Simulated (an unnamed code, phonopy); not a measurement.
# MgS (Niningerite): free energy at 300 K against volume, fitted and tested on a withheld row

System: MgS (Niningerite), 1 Mg and 1 S in the cell, space group Fm-3m. From the study “MgS (Niningerite, Fm-3m): thermal expansion from first principles”.

Method: DFT r2SCAN, scalar-relativistic, plane waves, PAW (unnamed code).

Computed values, one withheld:

```
volume (Å³/atom)  free energy at 300 K (meV/atom)
           17.61                             4.48
          17.875                             3.29
          18.142                             3.93
          18.414                                ?
          18.691                            10.41
```

Q: What free energy at 300 K should the row at volume = 18.414 Å³/atom hold? Fit a suitable law to the other rows.

**Law.** Energy against volume follows the Birch–Murnaghan form, which is a polynomial in the Eulerian strain: second order (which fixes B′ at 4), a parabola in t = (V/18.142)^(−2/3) − 1. In symbols, E = c0 + c1 t + c2 t², with free energy at 300 K in meV/atom.

**Fit.** Least squares on 4 rows gives c0 = 3.9252, c1 = -152.627 and c2 = 8991.79.

```
volume (Å³/atom)          t  computed     fit  computed − fit
           17.61    0.02004      4.48   4.478           0.002
          17.875  0.0099334      3.29   3.296          -0.006
          18.142          0      3.93   3.925           0.005
          18.691  -0.019679     10.41  10.411          -0.001
```

The slope vanishes at t = 0.008487, so the minimum lies at V = 18.142 × (1 + t)^(−3/2) = 17.91 Å³/atom. There B = V d²E/dV² = (4/9)(1 + t)² (d²E/dt²) / V = 72.7 GPa.

**Prediction.** At volume = 18.414 Å³/atom, t = -0.009872, so the law predicts 6.308 meV/atom. The computed value is 6.32 meV/atom, 0.012 above the prediction. The row lies between fitted rows, so this is an interpolation.

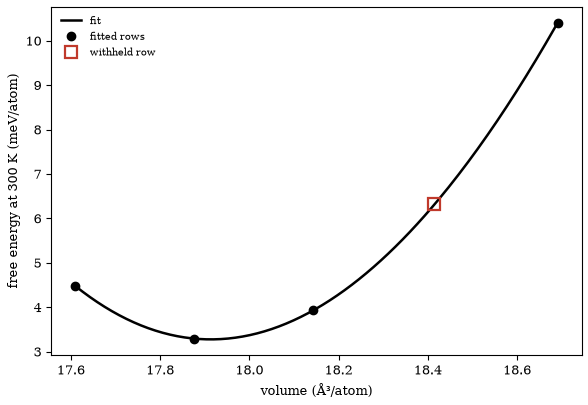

The rows, the fitted law and the withheld row.

Wall times in the study that this comes from, which may hold more runs than are used here (unnamed code, r2SCAN, MgS, 2 atoms), all on 8 threads of Arm Neoverse V2, shared host:

| run | k-mesh | cutoff | q-mesh | runs | wall time |
| --- | --- | --- | --- | --- | --- |
| SCF | 6×6×6 | 500 eV | – | 1 | 0.5 s |
| cell relaxation | 8×8×8 | 500 eV | – | 2 | 1.1 s each |
| DFPT phonons and thermal expansion | 8×8×8 | 580 eV | 4×4×4 | 1 | 17 min |

[Logs are printed without paths, hosts, clocks, repeated set-up lines and the standing remarks that a program may print on its own settings, such as how far it seeks lower states.]

[Hosts, paths, dates, database ids (printed as entryN), source tags and the programs' standing remarks are cut or masked in the printed files.]

[A step with changed settings may run another functional than the one named; its input shows which.]
